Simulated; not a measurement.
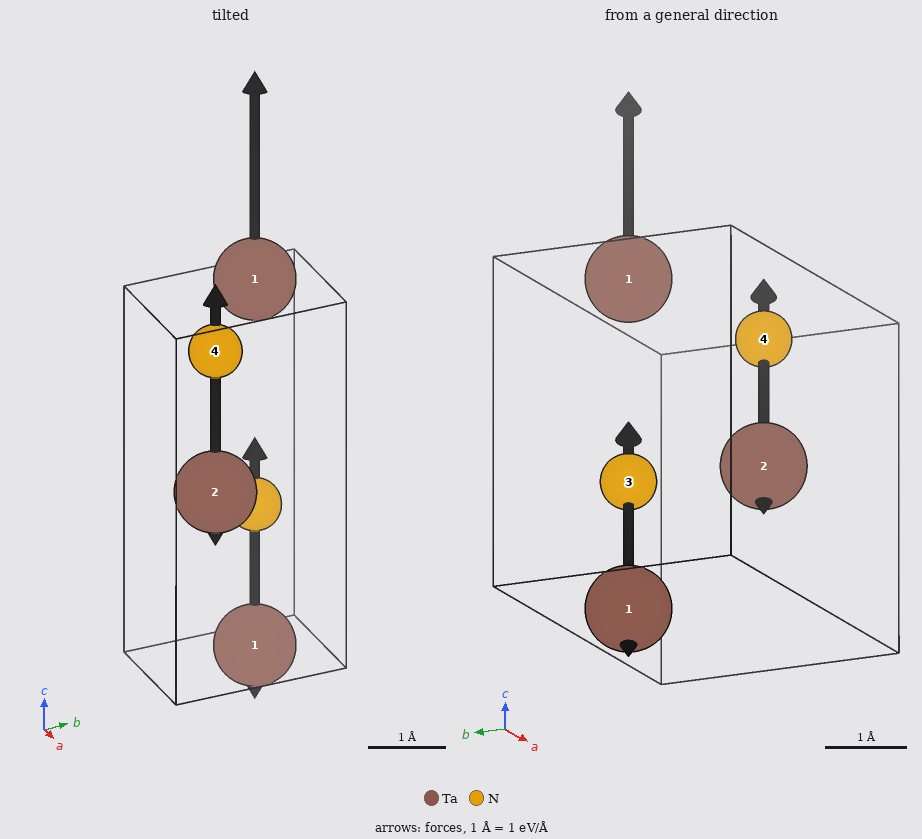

This spheres-only model is shown slightly off an axis and from a general direction. Thin lines show the simulation cell, with boundary atoms drawn in all their periodic places. The arrows are the computed forces on the atoms.

System: TaN. All computed values are from DFT LDA, scalar-relativistic, plane waves, PAW. Settings: wavefunction cutoff 420 eV, an 18×18×10 mesh of k-points, Gaussian smearing of 0.15 eV, no spin polarisation.

**Judging by the arrows, is the geometry relaxed?**

No. The atoms still feel forces of up to about 2.3 eV/Å, far above a usual threshold of 0.01 to 0.03 eV/Å.

**Which atom is furthest from force balance?**

Ta1, Ta2, N3 and N4, about 2.3 eV/Å.

**List the mean force on each species.**

Mean magnitudes: about Ta 2.3 eV/Å, N 2.3 eV/Å.

The structure was taken from a structure as deposited in the Crystallography Open Database. Earlier steps of the study may have refined or changed the cell and positions. An electronic-structure calculation with the program was run on it.

The LDA single point behind this (4 atoms in its input) took 13 s of wall time on one thread (processor not recorded). Command: `dft run input.yaml --threads 1 --pin off --max-ram 1228MiB --backend cpu --events-out ev --progress --plain --runs-dir out`. The program was a development build.
